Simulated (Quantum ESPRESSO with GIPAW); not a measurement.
# CaO: how strain moves the 17O line

GIPAW runs (PBEsol, plane-wave PAW from pslibrary 1.0.0 recipes, cutoffs 55 and 330 Ry, one 7×7×5 mesh for all shielding runs; Quantum ESPRESSO with GIPAW, a patched development version; no spin-orbit coupling, no macroscopic shape term) on CaO, space group P6_3/mmc before straining. The cell below is strained along the z axis of the cell given, with the other two held, and the atoms keep their fractional coordinates.

```
Ca O
1.0
     3.99198    0.00000    0.00000
    -1.99599    3.45715    0.00000
     0.00000    0.00000    4.78484
Ca O
2 2
Direct
  0.66667 0.33333 0.25000
  0.33333 0.66667 0.75000
  0.66667 0.33333 0.75000
  0.33333 0.66667 0.25000
```

The cell is a computed entry of the Materials Project; it need not be the form that is stable at ambient conditions.

The bonds are those of O (atom 3; bound to Ca5). One row is withheld.

| strain (%) | mean bond (Å) | σ_iso Ca (ppm) | σ_iso O (ppm) | span O (ppm) |
| --- | --- | --- | --- | --- |
| -2 | 2.3207 | 924.37 | -192.60 | 69.6 |
| -1.5 | 2.3255 | 926.51 | -191.56 | 75.6 |
| -1 | 2.3303 | 928.58 | -190.52 | 81.5 |
| 0 | 2.3398 | 932.53 | -188.52 | 92.8 |
| +0.5 | 2.3446 | 934.42 | -187.56 | 98.3 |
| +1 | 2.3494 | 936.25 | -186.62 | 103.6 |
| +2 | 2.3590 | ? | ? | ? |

**Task.** Fit σ_iso of O against strain, judge whether a straight line is enough, and predict the withheld row at +2 %.

1. With n = 6: Σx = -3.000, Σy = -1137.38, Σx² = 8.5000, Σxy = 582.660.

2. Slope b = (nΣxy − ΣxΣy)/(nΣx² − (Σx)²) = 2.00 ppm per %, intercept a = (Σy − bΣx)/n = -188.57 ppm.

3. Residuals (run less line), in the order of the table: -0.04, -0.00, +0.04, +0.05, +0.01, -0.05 ppm. They bend in one sense; the largest is 0.8 % of the range of σ, so a line serves for most purposes and a parabola takes up the rest: σ = -188.52 + 1.951 x − 0.044 x², with residuals of 0.01 ppm or less.

4. At +2 % (outside the fitted range) the line gives -184.57 ppm and the parabola -184.80 ppm.

5. The run gives:

| strain (%) | mean bond (Å) | σ_iso Ca (ppm) | σ_iso O (ppm) | span O (ppm) |
| --- | --- | --- | --- | --- |
| +2 | 2.3590 | 939.74 | -184.76 | 113.8 |

Prediction less run: the line misses by +0.19 ppm, the parabola by -0.04 ppm. By the parabola, a strain of +1 % changes σ of O by +1.91 ppm and one of −1 % by -2.00 ppm; the mean slope is +2.00 ppm per %, or 2.1 ppm for 0.01 Å of mean bond length. The shift moves the opposite way, scaled by the slope of a reference line. Over the table σ of Ca goes from 924.37 to 939.74 ppm. Zero strain is the database's lattice, not this functional's rest cell, and neither cutoff nor mesh was tested for the slopes. The omitted shape term, common to all sites, changes with strain too. This build of gipaw.x prints that it is not audited and that its numbers are no references by themselves. 17O is quadrupolar, so a real line also moves with the field gradient, which is not computed here. pw.x warned of eigenvalues not converged in some cycles of these runs, which then met the threshold.

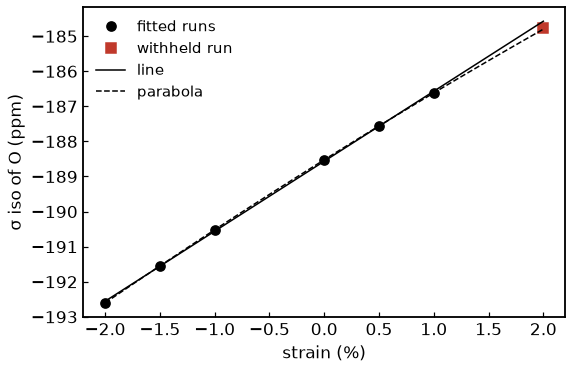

σ_iso of O against strain.

Wall times in the study that this comes from, which may hold more runs than are used here (PBEsol, CaO, 4 atoms, k-mesh 7×7×5, cutoff 55 Ry), all on 4 MPI ranks of Arm Neoverse V1, shared host:

| program | run | runs | wall time |
| --- | --- | --- | --- |
| Quantum ESPRESSO's pw.x | SCF | 7 | 35 to 60 s each |
| Quantum ESPRESSO's gipaw.x | NMR shieldings | 7 | 3.4 to 3.5 min each |

Each time is that of one step. Some steps read the files of earlier runs, which need not all be listed here.

[Banner, clock, file and message-heading lines were taken out of the pw.x and gipaw.x logs.]

[Logs are printed without paths, hosts, clocks, repeated set-up lines and the standing remarks that a program may print on its own settings, such as how far it seeks lower states.]

[Hosts, paths, dates, database ids (printed as entryN), source tags and the programs' standing remarks are cut or masked in the printed files.]

[This study's Quantum ESPRESSO runs used a patched development version (8.0dev).]
